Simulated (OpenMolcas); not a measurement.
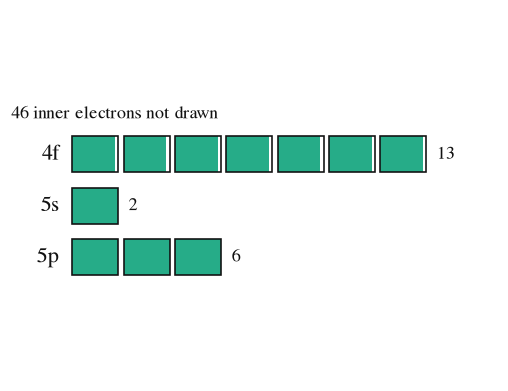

Fig. 1: The outer shells of the leading configuration of the lowest level: a box for each of the 2l + 1 orbitals, shaded by the share of the shell that is filled, with the electron count at the right.

**Multiconfigurational calculation for Yb³⁺**

System: Yb³⁺, among 8 point charges of −2 e at 2.91 Å, cube (Oh), whose field is part of the energies.
Method: state-averaged SS-CASPT2, IPEA shift 0.25, imaginary shift 0.1 hartree, closed shells 5s 5p correlated, active space 13 electrons in the shell 4f, basis ANO-RCC-VDZP, DKH2 scalar Hamiltonian, spin-orbit coupling by RASSI with atomic mean-field integrals (OpenMolcas).

### Input file
```
&GATEWAY
Coord
1

Yb 0.0 0.0 0.0
Basis=ANO-RCC-VDZP
Group=XYZ
NoMove
AngMom=0.0 0.0 0.0
AMFI
XField
4 Angstrom 0
1.680089 1.680089 1.680089 -2.000000
1.680089 1.680089 -1.680089 -2.000000
1.680089 -1.680089 1.680089 -2.000000
1.680089 -1.680089 -1.680089 -2.000000
&SEWARD
&RASSCF
FileOrb=start.orb
Symmetry=2
Spin=2
nActEl=13 0 0
Inactive=15 12
Ras2=0 7
CIRoot=7 7 1
SDav=7
CIMx=300
Iter=120 100
PrWF=0.3
OrbListing=Nothing
MaxOrb=0
>>> COPY $Project.JobIph JOB001
&RASSI
NrOfJobIphs=1 7
1 2 3 4 5 6 7
IphNames
JOB001
EJob
SpinOrbit
DIPRint=1.0
SOCoupling=1000.0
Subsets=2
Property=9
'ANGMOM' 1 'ANGMOM' 2 'ANGMOM' 3 'MLTPL  1' 1 'MLTPL  1' 2 'MLTPL  1' 3
'AMFI' 1 'AMFI' 2 'AMFI' 3
SOProperty=3
'ANGMOM' 1 'ANGMOM' 2 'ANGMOM' 3
>>> COPY JOB001 $Project.JobIph
&CASPT2
Multistate=7 1 2 3 4 5 6 7
NoMult
Frozen=14 9
IPEA=0.25
Imaginary=0.1
MaxIter=60
WThr=0.0 0.3 0.05
PrWF=0.5
NoMix
```

The file start.orb holds starting orbitals from an earlier step. A driver script formed the levels outside the program, from RASSI's spin-orbit matrix and the CASPT2 energies (for multi-state variants, the effective Hamiltonian), averaged over the components of each term or state. The log and the time are those of the CASPT2 step.

Hardware: 1 thread of Arm Neoverse V2, 24 GiB of memory available, shared host.

Run as:
```bash
OMP_NUM_THREADS=1 MOLCAS_MEM=2252 MOLCAS_PROJECT=a pymolcas a.inp > a.log  # once for each step of the input, in one work folder
```

### The program's output (extracts)
```
--- CASPT2 ---
Orbital specifications:
      -----------------------

      Symmetry species                           1   2
                                                ag  au
      Frozen orbitals                           14   9
      Inactive orbitals                          1   3
      Active orbitals                            0   7
      Secondary orbitals                        21  13
      Deleted orbitals                           0   0
      Number of basis functions                 36  32
Type of calculation                        SS-CASPT2
      Fock operator                              state-specific
      IPEA shift                                 0.25
      Real shift                                 0.00
      Imaginary shift                            0.10
      The input orbitals will be transformed to quasi-canonical
Reference energy:      -14053.7626630568
      E2 (Non-variational):      -0.7819052551
      Shift correction:          -0.0001787143
      E2 (Variational):          -0.7820839695
      Total energy:          -14054.5447470263
      Residual norm:              0.0000003948
      Reference weight:           0.90296
      Contributions to the CASPT2 correlation energy
      Active & Virtual Only:         -0.4697318501
      One Inactive Excited:          -0.1912055649
      Two Inactive Excited:          -0.1209678402
Reference energy:      -14053.7619348128
      E2 (Non-variational):      -0.7821119273
      Shift correction:          -0.0001794920
      E2 (Variational):          -0.7822914193
      Total energy:          -14054.5442262321
      Residual norm:              0.0000008111
      Reference weight:           0.90283
      Contributions to the CASPT2 correlation energy
      Active & Virtual Only:         -0.4697520623
      One Inactive Excited:          -0.1913824731
      Two Inactive Excited:          -0.1209773919
::    CASPT2 Root  1     Total energy: -14054.54474703
::    CASPT2 Root  2     Total energy: -14054.54422623
::    CASPT2 Root  3     Total energy: -14054.54433070
::    CASPT2 Root  4     Total energy: -14054.54429880
::    CASPT2 Root  5     Total energy: -14054.54375447
::    CASPT2 Root  6     Total energy: -14054.54378138
::    CASPT2 Root  7     Total energy: -14054.54383263
```

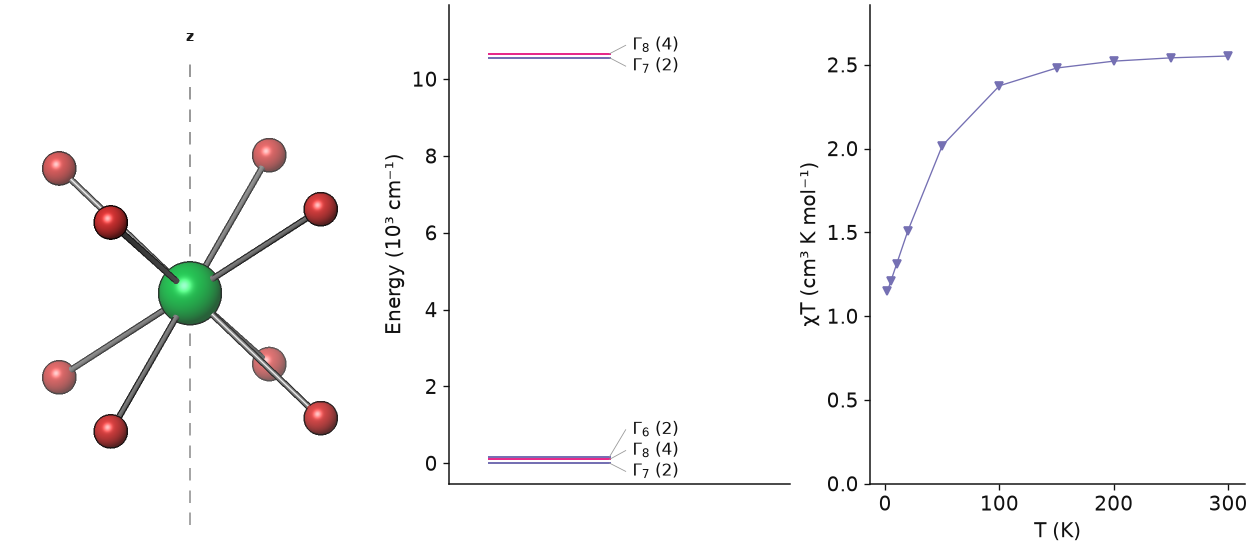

Fig. 2: Yb³⁺ (4f¹³) among 8 point charges of −2 e at 2.91 Å, arranged as: cube (Oh), with its levels and susceptibility. Labels give the representation in O, Td, D4 or D3 as the site allows (double group for half-integer spin) where it could be assigned and, in brackets, the degeneracy; spin-free states, where drawn, share the zero of the spin-orbit levels. Powder susceptibility by Van Vleck's formula. The ground level is Γ₇, a Kramers doublet, 100 % from states of spin multiplicity 2, effective J = 3.50, with |mJ| = 5/2 the largest share (75 %). Its principal g values are 3.44, 3.44 and 3.44, isotropic. The next level lies at 101 cm⁻¹ (Γ₈). The lowest J multiplet spreads over 173 cm⁻¹. χT is 1.15 cm³ K mol⁻¹ at 2 K and 2.55 at 300 K, an effective moment of 4.52 μB.

### Key numbers

| quantity | value |
| --- | --- |
| outcome | converged |
| energy of the lowest spin-free term | −14054.54475 hartree |
| energy of the lowest spin-orbit level | −14054.56513 hartree |
| CASPT2 correlation energy | −0.7821 hartree |
| largest spread among components of a term | 22.9 cm⁻¹ |
| lowest reference weight | 0.903 |
| wall time | 1.3 s |

### Remarks

Limits: point charges have no covalency.
